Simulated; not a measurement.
# Structure of CaLa₂S₄

CaLa₂S₄, tetragonal, space group I4̄2d (No. 122), with a = 8.547 Å and c = 8.593 Å. The picture shows the structure after relaxing cell and atoms with PBEsol.

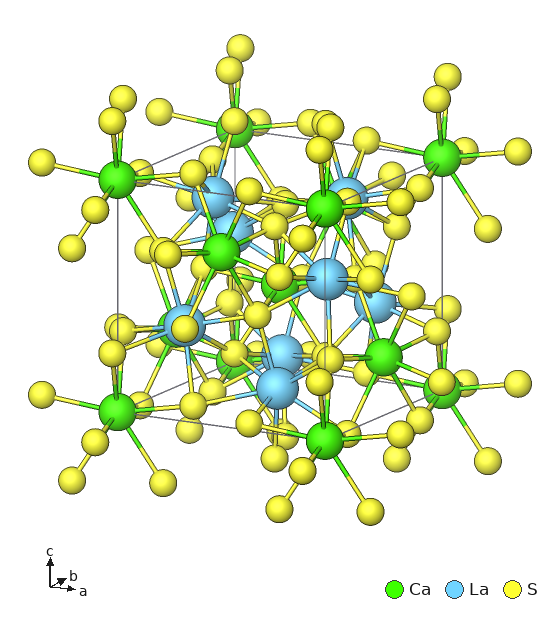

Thin lines mark the conventional cell. Atoms beyond the cell are drawn where they complete the neighbours of those inside.

Around each Ca lie eight S, four at 2.86 Å and four at 3.06 Å. Around each La lie eight S, four at 2.88–2.89 Å and four at 3.01–3.09 Å. Each S is bound to two Ca and four La. Taken together, the bonds run through the whole crystal in three dimensions.

The conventional cell holds 4 formula units in 627.8 Å³, which makes a density of 4.72 g/cm³. Whether CaLa₂S₄ takes this structure at room conditions isn't tested here.

Measured cost: 27 s on 4 threads of Intel Xeon 6975P-C (Granite Rapids), shared host (cell relaxation, PBEsol, CaLa2S4, 14 atoms, k-mesh 5×5×5, cutoff 420 eV).
